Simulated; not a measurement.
**Formation energy and levels of the substitutional impurity Tl_Mg in MgF2 (P4_2/mnm)**

Wanted: the transition levels of a substitutional impurity in MgF2 (P4_2/mnm), from a cell of 72 host atoms with 1 Mg taken out and 1 Tl put in.

Main program and level: unnamed code; place-levels on PBEsol runs: charge-transition levels and formation energies with image-charge correction and potential alignment at the atomic sites; PAW set soft_1.

**1. The structure**

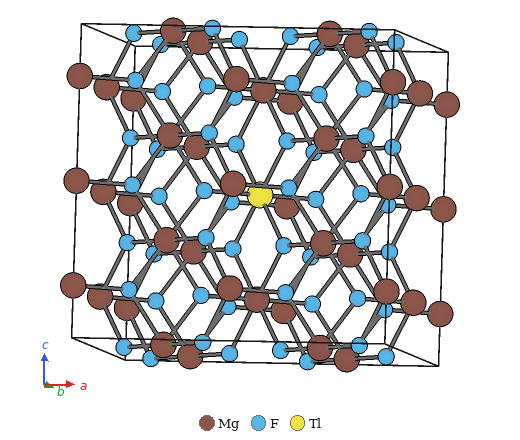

Start, viewed slightly off an axis; magnesium brown, fluorine blue, thallium yellow. Some periodic images of atoms are drawn too.

The cell holds 72 atoms: 23 Mg, 48 F and 1 Tl. Its edges and angles: a = 9.279 Å, b = 9.279 Å, c = 9.191 Å, α = 90.0°, β = 90.0°, γ = 90.0°. It derives from MgF2 (space group P4_2/mnm). Nearest the centre at fractional (0.500, 0.500, 0.667): Tl68 at 0.00 Å, F15 at 1.99 Å, F71 at 1.99 Å, F28 at 2.00 Å, F54 at 2.00 Å, F34 at 2.00 Å, F48 at 2.00 Å, Mg62 at 3.06 Å.

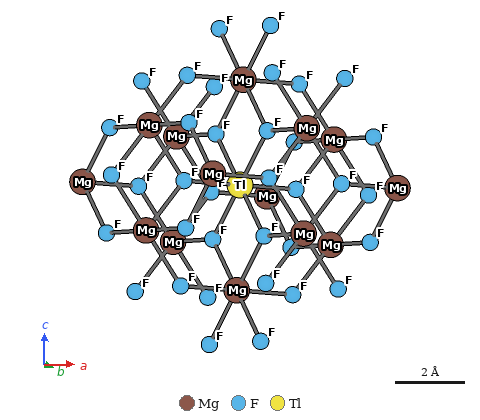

The atoms within 5 Å of the centre.

As a file:

```xyz
72
Lattice="9.2787 0.0000 0.0000 0.0000 9.2787 0.0000 0.0000 0.0000 9.1909" Properties=species:S:1:pos:R:3 pbc="T T T"
Mg    2.3197    2.3197    1.5318
Mg    0.0000    0.0000    0.0000
F     3.2315    3.2315    0.0000
F     3.7276    0.9118    1.5318
F     1.4079    1.4079    0.0000
F     0.9118    3.7276    1.5318
Mg    2.3197    2.3197    4.5955
Mg    0.0000    0.0000    3.0636
F     3.2315    3.2315    3.0636
F     3.7276    0.9118    4.5955
F     1.4079    1.4079    3.0636
F     0.9118    3.7276    4.5955
Mg    2.3197    2.3197    7.6591
Mg    0.0000    0.0000    6.1273
F     3.2315    3.2315    6.1273
F     3.7276    0.9118    7.6591
F     1.4079    1.4079    6.1273
F     0.9118    3.7276    7.6591
Mg    2.3197    6.9591    1.5318
Mg    0.0000    4.6394    0.0000
F     3.2315    7.8709    0.0000
F     3.7276    5.5512    1.5318
F     1.4079    6.0472    0.0000
F     0.9118    8.3669    1.5318
Mg    2.3197    6.9591    4.5955
Mg    0.0000    4.6394    3.0636
F     3.2315    7.8709    3.0636
F     3.7276    5.5512    4.5955
F     1.4079    6.0472    3.0636
F     0.9118    8.3669    4.5955
Mg    2.3197    6.9591    7.6591
Mg    0.0000    4.6394    6.1273
F     3.2315    7.8709    6.1273
F     3.7276    5.5512    7.6591
F     1.4079    6.0472    6.1273
F     0.9118    8.3669    7.6591
Mg    6.9591    2.3197    1.5318
Mg    4.6394    0.0000    0.0000
F     7.8709    3.2315    0.0000
F     8.3669    0.9118    1.5318
F     6.0472    1.4079    0.0000
F     5.5512    3.7276    1.5318
Mg    6.9591    2.3197    4.5955
Mg    4.6394    0.0000    3.0636
F     7.8709    3.2315    3.0636
F     8.3669    0.9118    4.5955
F     6.0472    1.4079    3.0636
F     5.5512    3.7276    4.5955
Mg    6.9591    2.3197    7.6591
Mg    4.6394    0.0000    6.1273
F     7.8709    3.2315    6.1273
F     8.3669    0.9118    7.6591
F     6.0472    1.4079    6.1273
F     5.5512    3.7276    7.6591
Mg    6.9591    6.9591    1.5318
Mg    4.6394    4.6394    0.0000
F     7.8709    7.8709    0.0000
F     8.3669    5.5512    1.5318
F     6.0472    6.0472    0.0000
F     5.5512    8.3669    1.5318
Mg    6.9591    6.9591    4.5955
Mg    4.6394    4.6394    3.0636
F     7.8709    7.8709    3.0636
F     8.3669    5.5512    4.5955
F     6.0472    6.0472    3.0636
F     5.5512    8.3669    4.5955
Mg    6.9591    6.9591    7.6591
Tl    4.6394    4.6394    6.1273
F     7.8709    7.8709    6.1273
F     8.3669    5.5512    7.6591
F     6.0472    6.0472    6.1273
F     5.5512    8.3669    7.6591
```

The host's dielectric constants go in as inputs: (2.03, 2.03, 2.06) for the electrons alone, (5.73, 5.73, 4.84) with the ions, from a response run on this crystal (DFPT, PBEsol) at that run's own cell.

The cell's shortest repeat is 9.2 Å.

**2. Charge states**

A transition level is the Fermi level at which two charge states cost the same, so each charge needs its own total energy, at its own relaxed structure.

Each atom starts 0.05 Å or so off its site in a random direction: a symmetric start keeps its symmetry, and would miss off-centre moves and Jahn–Teller distortions. Forces are taken at one point at (¼, ¼, ¼). The cell holds 1 electron more than the neutral one, with a uniform background that keeps it neutral on the whole.

The sampling was tested on the host first: at the k-points planned (1x1x1 shifted 0.25 0.25 0.25) its energy lies 0.000 eV an atom from the dense-mesh value, under the bound of 0.02 eV set for this test; that bounds the host's error, not the defect's.

One state's input; the others differ in charge, spin, start and seed, and in occupations where the table says so.

qm1.relax/input.yaml reads:

```yaml
crystal:
  lattice:
    - [4.63936861, 0.0, 0.0]
    - [0.0, 4.63936861, 0.0]
    - [0.0, 0.0, 3.06364118]
  atoms:
    - { symbol: Mg, position: [0.5, 0.5, 0.5] }
    - { symbol: Mg, position: [0.0, 0.0, 0.0] }
    - { symbol: F, position: [0.69653738, 0.69653738, 0.0] }
    - { symbol: F, position: [0.80346262, 0.19653738, 0.5] }
    - { symbol: F, position: [0.30346262, 0.30346262, 0.0] }
    - { symbol: F, position: [0.19653738, 0.80346262, 0.5] }
  supercell: [2, 2, 3]
  defects: [{ substitution: { at: 67, symbol: Tl } }]
total_charge: -1
basis:
  ecutwfc: 420
  xc_grid: 2
hamiltonian:
  xc: pbesol
  pseudopotentials: { kind: paw, paw: { folder: soft_1 }, xc_functional: pbe }
kpoints:
  mp_grid: { grid: [1, 1, 1], shift: [0.25, 0.25, 0.25] }
scf:
  occupations: { method: fixed }
  max_iter: 100
output:
  forces: true
  charged_corrections: { epsilon: [2.03, 2.03, 2.06], static_epsilon: [5.73, 5.73, 4.84] }
relax:
  f_tol: 0.02
  max_steps: 80
  random_displacement: { amplitude: 0.05, seed: 6949 }
checkpoint:
  write: "../qm1.relax.run"
  compress: false
  write_wavefunctions: true
  write_every: 100000
```

The run is started by

```sh
$ dft run input.yaml --threads 4 --pin off --max-ram 15073MiB --backend cpu --events-out ev --progress --plain --runs-dir out
```

Defect states can disperse in a cell of this size, so the energy is taken again at a 2×2×2 shifted mesh, on the relaxed structure.

The run of this state that the levels use, under PBEsol:

qm1.point/input.yaml reads:

```yaml
crystal:
  checkpoint: "../qm1.relax.run"
  host: checkpoint
total_charge: -1
basis:
  ecutwfc: 420
  xc_grid: 2
hamiltonian:
  xc: pbesol
  pseudopotentials: { kind: paw, paw: { folder: soft_1 }, xc_functional: pbe }
kpoints:
  mp_grid: { grid: [2, 2, 2], shift: [0.5, 0.5, 0.5] }
scf:
  occupations: { method: fermi_dirac, width: 0.01 }
  max_iter: 100
output:
  forces: true
  eigenvalues: true
  charged_corrections:
    epsilon: [2.03, 2.03, 2.06]
    static_epsilon: [5.73, 5.73, 4.84]
    defect_position: [0.5, 0.5, 0.666667]
  eigenstates: { localisation: true }
  populations: true
  band_densities: [{ bands: [v1, v1] }, { bands: [c1, c1] }]
  write_density: true
  write_potential: true
  volumetric_format: npy
  elf: true
checkpoint:
  read: "../qm1.relax.run"
  write: "../qm1.point.run"
  compress: false
  write_wavefunctions: false
  write_every: 100000
```

Relaxations under PBEsol at one point at (¼, ¼, ¼); times on 4 threads of Arm Neoverse V1, shared host:

```csv
charge,moment (μB),occupations,outcome,steps,largest displacement against the far atoms (Å),time
−1,0,fixed,converged,7,0.65,1.7 min
0,1,fixed,converged,5,0.33,2.3 min
+1,0,fixed,converged,5,0.16,71 s
+1,2,fixed,converged,5,0.33,4.1 min
```

Single points under PBEsol at a 2×2×2 shifted mesh; times on 4 threads of Arm Neoverse V1, shared host:

```csv
charge,moment (μB),occupations,outcome,time
−1,0,fermi-dirac,converged,82 s
0,1,fermi-dirac,converged,3.9 min
+1,0,fermi-dirac,converged,86 s
+1,2,fermi-dirac,converged,4.8 min
```

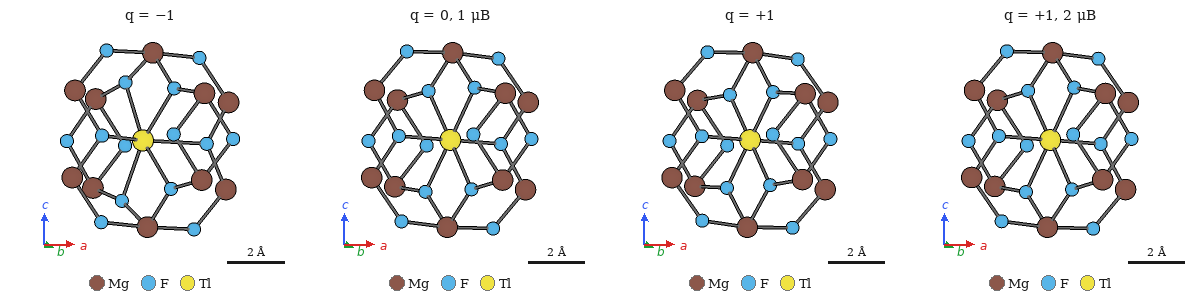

The structures near the centre after relaxation with PBEsol, by charge.

Distances (Å) from Tl68 to the nearest atoms after relaxation with PBEsol:

```csv
charge,moment (μB),1.,2.,3.,4.,5.,6.
−1,0,F 2.38,F 2.39,F 2.41,F 2.41,F 2.57,F 2.57
0,1,F 2.24,F 2.24,F 2.31,F 2.31,F 2.32,F 2.32
+1,0,F 2.12,F 2.12,F 2.16,F 2.16,F 2.16,F 2.16
+1,2,F 2.24,F 2.24,F 2.32,F 2.32,F 2.32,F 2.32
```

**3. Levels against the band edges, PBEsol**

A charged cell interacts with its images and the background, and its potential has another zero than the host's. place-levels removes the first by a point-charge model, screened by the static dielectric constant since the ions have relaxed around the charge, and the second by comparing potentials at atoms far from the defect.

The host is a run of the defect-free crystal in the same cutoffs, grids and k-points, so that basis and sampling errors cancel in part in the differences. Its band edges come from a run of the primitive cell that searches the zone for them. The host is run in a cell of 18 atoms on a matching mesh. Chemical potentials are energies per atom of Mg (hcp) and Tl (hcp), run with the same functional and cutoff.

levels.point.yaml reads:

```yaml
host:
  run: host.point.run
  levels_from: { run: edges.point.run }
states: [qm1.point.run, q0_M1.point.run, qp1.point.run, qp1_M2.point.run]
geometry_from:
  qm1.point.run: qm1.relax.run
  q0_M1.point.run: q0_M1.relax.run
  qp1.point.run: qp1.relax.run
  qp1_M2.point.run: qp1_M2.relax.run
  host.point.run: host.relax.run
chemical_potentials:
  Mg:
    energy: -1912.054729
    dataset: "<sha256 of the dataset>"
  Tl:
    energy: -11297.672379
    dataset: "<sha256 of the dataset>"
epsilon: [2.03, 2.03, 2.06]
static_epsilon: [5.73, 5.73, 4.84]
vertical:
  - { from: qm1.point.run, to: qm1.point_neutral.run }
  - { from: qp1.point.run, to: qp1.point_neutral.run }
  - { from: qp1_M2.point.run, to: qp1_M2.point_neutral.run }
```

The run is started by

```sh
$ dft place-levels levels.point.yaml -- --threads 4 --pin off --max-ram 15073MiB
```

Numbers of over 12 decimals in the logs are rounded to 6 here.

Output:

```text
[... repeated set-up lines and file paths are left out, and long positions are rounded to six places ...]
(+1/0) 3.159 eV above the valence edge, 3.728 eV under the conduction edge
(0/-1) 3.826 eV above the valence edge, 3.061 eV under the conduction edge
formation energy of charge +1: +3.957 eV with the Fermi level at the valence edge
formation energy of charge 0: +7.117 eV with the Fermi level at the valence edge
formation energy of charge -1: +10.943 eV with the Fermi level at the valence edge
vertical -1 to 0: no energy, since no alignment is typed
  the change from vertical[0].from (qm1.point.run) to vertical[0].to (qm1.point_neutral.run): by its potential at epsilon [2.03, 2.03, 2.06] it stands at 0.457 0.543 0.667, with an rms radius of about 2.1 Å (1.1 1.1 1.3 Å across the planes of the cell's [...]
vertical +1 to 0: no energy, since no alignment is typed
  the change from vertical[1].from (qp1.point.run) to vertical[1].to (qp1.point_neutral.run): by its potential at epsilon [2.03, 2.03, 2.06] it stands at 0.500 0.500 0.667, with an rms radius of about 2.0 Å (1.1 1.1 1.2 Å across the planes of the cell's [...]
vertical +1 to 0: no energy, since no alignment is typed
  the change from vertical[2].from (qp1_M2.point.run) to vertical[2].to (qp1_M2.point_neutral.run): by its potential at epsilon [2.03, 2.03, 2.06] it stands at 0.510 0.494 0.166, with an rms radius of about 5.8 Å (3.6 3.7 2.6 Å across the planes of the cell's [...]
  edges by pbesol of host.levels_from (edges.point.run), its mesh sampled to repeats of 27.57 Å (the valence edge +0.099 eV and the conduction edge -0.585 eV from those of the host's own run), gap 6.887 eV; the host is sampled to repeats of 26.12 Å
  the defect's cells are sampled to repeats of 26.12 Å, like sampling
  charge +1: -93814.6376 eV with its correction of +0.662 eV, at epsilon [5.73, 5.73, 4.84], aligned at sites: +0.2555 eV, mean over 37 atomic sites at or beyond 4.60 Å from the defect at [0.5000, 0.5000, 0.6667], with +0.000000 for the charge's moments and [...]
  charge 0: +0.000 eV for its dipole among its images, +0.000 omitted
  charge -1: -93803.2418 eV with its correction of +0.140 eV, at epsilon [5.73, 5.73, 4.84], aligned at sites: +0.2674 eV, mean over 37 atomic sites at or beyond 4.60 Å from the defect at [0.5000, 0.5000, 0.6667], with -0.054170 for the charge's moments and [...]
  charge +1: states[3] (qp1_M2.point.run) stands 3.448 eV higher, with a moment of 2.00 μB against 0.00
  of states[2] (qp1.point.run): its alignment with the host at atomic sites is doubtful: the mean over the far sites moves by +0.0799 eV from their farther parts to their nearer, more than 0.05 eV. [...]
  of states[1] (q0_M1.point.run): its alignment with the host at atomic sites is doubtful: the mean over the far sites moves by +0.0732 eV from their farther parts to their nearer, more than 0.05 eV. [...]
  of states[0] (qm1.point.run): its alignment with the host at atomic sites is doubtful: the mean over the far sites moves by +0.0833 eV from their farther parts to their nearer, more than 0.05 eV. [...]
  of states[3] (qp1_M2.point.run): it parts from the run at its places by a charge that spreads by about 3.7 Å along one vector (1.6 Å or more is wide), by its potential at epsilon [2.03, 2.03, 2.06], taken for that of held ions (one typed too small widens [...]
  of vertical[0].from (qm1.point.run): its displacements don't fall off away from the defect: farther atoms stand 0.034 Å off the host's places. [...]
  of vertical[0].to (qm1.point_neutral.run): its displacements don't fall off away from the defect: farther atoms stand 0.034 Å off the host's places. [...]
  of vertical[1].from (qp1.point.run): its displacements don't fall off away from the defect: farther atoms stand 0.026 Å off the host's places. [...]
  of vertical[1].to (qp1.point_neutral.run): its displacements don't fall off away from the defect: farther atoms stand 0.026 Å off the host's places. [...]
  of vertical[2].from (qp1_M2.point.run): its displacements don't fall off away from the defect: farther atoms stand 0.013 Å off the host's places. [...]
  of vertical[2].to (qp1_M2.point_neutral.run): its displacements don't fall off away from the defect: farther atoms stand 0.013 Å off the host's places. [...]
```

Elapsed: 0.56 s, on 4 threads of Arm Neoverse V1, shared host.

Levels between the charges placed, in eV above the valence top:

```csv
,gap (eV),(+1/0),(0/−1)
PBEsol,6.89,3.16,3.83
```

Corrections by state:

```csv
charge,moment (μB),image terms and alignment (eV),band filling (eV),ε used,"over the lowest of its charge, as the program ranks them, band filling apart (eV)"
+1,0.0,0.662,-,"principal values (4.84, 5.73, 5.73)",0.000
0,1.0,0.000,-,-,0.000
−1,0.0,0.140,-,"principal values (4.84, 5.73, 5.73)",0.000
+1,2.0,0.469,-,"principal values (4.84, 5.73, 5.73)",3.448
```

The charged structures listed were also run neutral, and place-levels reads from each pair, by the potential or the spins, how wide the charge is by which they differ; that can be the carrier of either run.

```csv
charge,rms radius (Å),spread where it is widest against the cell (Å),wide from (Å),reading
+1,2.0,1.23,1.59,narrow
−1,2.1,1.33,1.59,narrow
```

The neutral runs of these pairs need not share the spin of the lowest neutral state, and very wide values only mean spread over the cell.

From the program's caveats on the states, each cut to its opening words:

- charge +1: its alignment with the host at atomic sites is doubtful: the mean over the far sites moves by +0.0799 eV from their farther parts to their nearer, more than [...]
- charge +1: its displacements don't fall off away from the defect: farther atoms stand 0.026 Å off the host's places
- charge 0 (1 μB): its alignment with the host at atomic sites is doubtful: the mean over the far sites moves by +0.0732 eV from their farther parts to their nearer, more than [...]
- charge 0 (1 μB): its displacements don't fall off away from the defect: farther atoms stand 0.017 Å off the host's places
- charge 0 (1 μB): flagged: stability check not made
- charge −1: its alignment with the host at atomic sites is doubtful: the mean over the far sites moves by +0.0833 eV from their farther parts to their nearer, more than [...]
- charge −1: the far atoms show a dipole or second moment of the defect's charge, for which the correction takes or leaves out 0.054 eV: further moments aren't read, and [...]
- charge −1: its displacements don't fall off away from the defect: farther atoms stand 0.034 Å off the host's places
- charge +1 (2 μB): it parts from the run at its places by a charge that spreads by about 3.7 Å along one vector (1.6 Å or more is wide), by its potential at epsilon [2.03, 2.03, [...]
- charge +1 (2 μB): its alignment with the host at atomic sites is doubtful: the mean over the far sites moves by +0.0934 eV from their farther parts to their nearer, more than [...]
- charge +1 (2 μB): its displacements don't fall off away from the defect: farther atoms stand 0.013 Å off the host's places
- charge +1 (2 μB): its moments are held at its close (magnetization.spin_locking), by a field of 1.685 eV a Bohr magneton, and its energy and levels are of the state that this [...]

The host's formation energy from the elements is -3.531 eV per atom; it sets how far the chemical potentials can move.

Limit set by the element alone; other compounds of these elements are not counted. Chemical potentials from the elements' reference states: F 0.00 eV, Mg -10.59 eV, Tl 0.00 eV. Formation energy by charge state (F-rich; gap 6.89 eV):

```csv
charge,at valence top (eV),at conduction bottom (eV),correction included (eV)
+1,-6.64,0.25,0.66
0,-3.48,-3.48,0.00
−1,0.35,-6.54,0.14
```

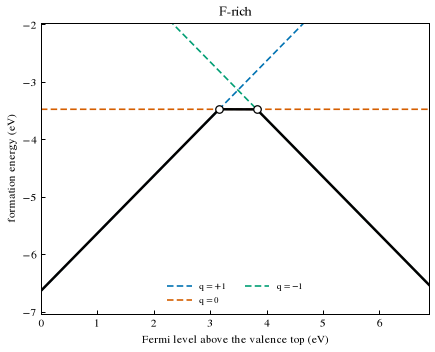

Formation energy against Fermi level; the thick line follows the lowest charge state and circles mark the transition levels.

Limit set by the element alone; other compounds of these elements are not counted. Chemical potentials from the elements' reference states: Mg 0.00 eV, F -5.30 eV, Tl 0.00 eV. Formation energies (Mg-rich), with the Fermi level at the valence top and at the conduction bottom (gap 6.89 eV):

```csv
charge,at valence top (eV),at conduction bottom (eV),correction included (eV)
+1,3.96,10.84,0.66
0,7.12,7.12,0.00
−1,10.94,4.06,0.14
```

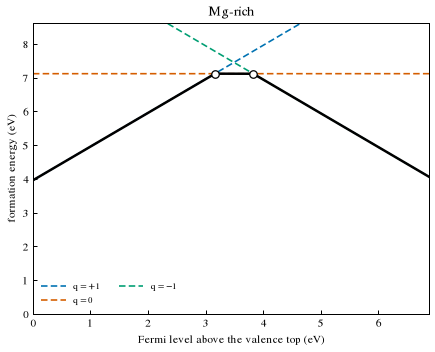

Formation energy against Fermi level; the thick line follows the lowest charge state and circles mark the transition levels.

**4. Effect of the sampling**

The relaxations' own energies give the levels at their sampling, for comparison.

levels.relax_mesh.yaml reads:

```yaml
host:
  run: host.relax.run
  levels_from: { run: edges.relax.run }
states: [qm1.relax.run, q0_M1.relax.run, qp1.relax.run, qp1_M2.relax.run]
chemical_potentials:
  Mg:
    energy: -1912.054729
    dataset: "<sha256 of the dataset>"
  Tl:
    energy: -11297.672379
    dataset: "<sha256 of the dataset>"
```

The run is started by

```sh
$ dft place-levels levels.relax_mesh.yaml -- --threads 4 --pin off --max-ram 15073MiB
```

Output:

```text
(+1/0) 3.160 eV above the valence edge, 3.727 eV under the conduction edge
(0/-1) 3.827 eV above the valence edge, 3.061 eV under the conduction edge
formation energy of charge +1: +3.957 eV with the Fermi level at the valence edge
formation energy of charge 0: +7.117 eV with the Fermi level at the valence edge
formation energy of charge -1: +10.943 eV with the Fermi level at the valence edge
  edges by pbesol of host.levels_from (edges.relax.run), its mesh sampled to repeats of 27.57 Å (the valence edge +0.099 eV and the conduction edge -0.585 eV from those of the host's own run), gap 6.887 eV; the host is sampled to repeats of 13.06 Å
[... the lines on each state left out ...]
```

It took 0.17 s on 4 threads.

Levels between neighbouring charges, in eV above the valence top:

```csv
,gap (eV),(+1/0),(0/−1)
"one point at (¼, ¼, ¼)",6.89,3.16,3.83
a 2×2×2 shifted mesh,6.89,3.16,3.83
```

Going from one point at (¼, ¼, ¼) to a 2×2×2 shifted mesh moves the levels that carry no band-filling term by up to 0.00 eV and formation energies against the elements by up to 0.00 eV.

**5. What came out**

```yaml
gap_of_the_host: 6.89 eV (PBEsol)
level_plus_1_over_0: 3.16 eV above the valence top
level_0_minus_1: 3.83 eV above the valence top
lowest_of_the_charges_placed_just_above_the_valence_top_0p02_ev: +1
lowest_of_the_charges_placed_just_below_the_conduction_bottom_0p02_ev: −1
lowest_formation_energy_at_mid_gap_of_the_charges_run_f_rich: -3.48 eV
lowest_formation_energy_at_mid_gap_of_the_charges_run_mg_rich: 7.12 eV
```

What this shows: Of the charges placed (−1, 0 and +1), the lowest changes at 3.16 eV (+1/0) and 3.83 eV (0/−1) above the valence top, in a gap of 6.89 eV. Charges above +1 and below −1 were not placed, so these runs say nothing of levels that involve them. States placed: +1 at 0 μB and 2 μB; 0 at 1 μB; −1 at 0 μB. Other spin states or structures, where not listed, weren't placed. Tl is taken at its element; compounds, which aren't counted here, bound the chemical potentials and would shift these formation energies. The lowest formation energy (F-rich) is negative across the gap, so the defect would form by itself: these chemical potentials lie beyond what competing compounds allow, or the host is unstable against it. Going from one point at (¼, ¼, ¼) to a 2×2×2 shifted mesh moves the levels that carry no band-filling term by up to 0.00 eV and formation energies against the elements by up to 0.00 eV. The program doubts the alignment of potentials for at least one state, a sign that the cell is small. Limits: PBEsol makes the gap too small and tends to spread out bound carriers; where a gas molecule sets a chemical potential or the host's formation energy, its binding is uncorrected; spin–orbit coupling, which can matter with heavy atoms, is left out.

[Logs are printed without paths, hosts, clocks, repeated set-up lines and the standing remarks that a program may print on its own settings, such as how far it seeks lower states.]

[Hosts, paths, dates, database ids (printed as entryN), source tags and the programs' standing remarks are cut or masked in the printed files.]

[Where a table of states has a column of steps, it counts the stored structures, which are thinned; the runs took as many ionic steps or more.]

[A defect's name tells the site on which it was built; relaxed atoms can leave that site.]

[For some hosts the program warned that the k-mesh of the response run may be too coarse for force constants and the static dielectric constant; such warnings are not shown here.]
